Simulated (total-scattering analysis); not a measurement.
# Coordination and bond angles in liquid NaF

Liquid NaF at 1200 K, in a periodic box of 600 atoms; classical molecular dynamics, Lennard-Jones and Coulomb ion parameters for SPC/E (Joung and Cheatham, J. Phys. Chem. B 112, 9020 (2008)), full charges. The density is 1.76 g/cm³. All curves are averages over 8.0 ps. How it was made: 600 atoms placed at random at 1.94 g/cm³, melted at 1800 K for 8 ps, cooled at 100 K/ps. Whether it lies above its melting point isn't tested.

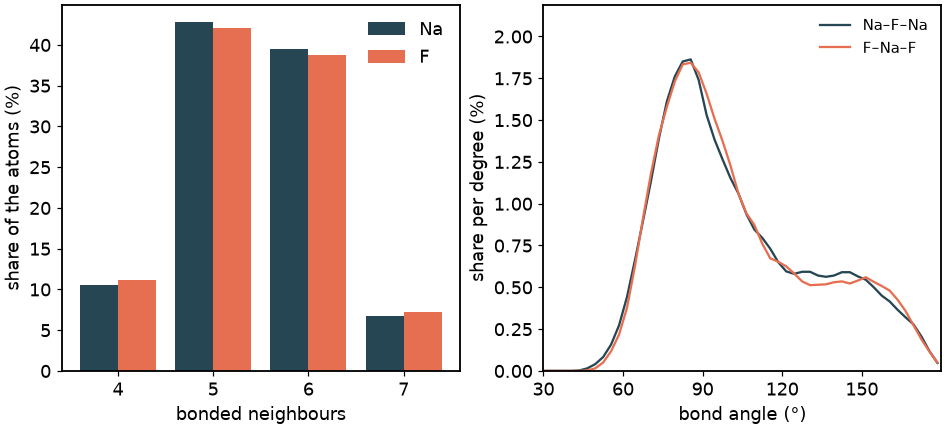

Two atoms count as bonded up to 3.58 Å for Na–F, the first minimum of their pair function; no other pairs are counted. 43 % of the Na atoms have five neighbours (5.42 on average). 42 % of the F atoms have five neighbours (5.42 on average). The Na–F–Na angle spreads widely and is most common between 76° and 92°. The F–Na–F angle spreads widely and is most common between 76° and 94°.

Unless a measurement is named, the values are calculated.

Run time: 39 s on 1 thread of AMD EPYC 9R45 (Zen 5), shared host (LAMMPS, dynamics of 29102 steps in all, NaF, 600 atoms).
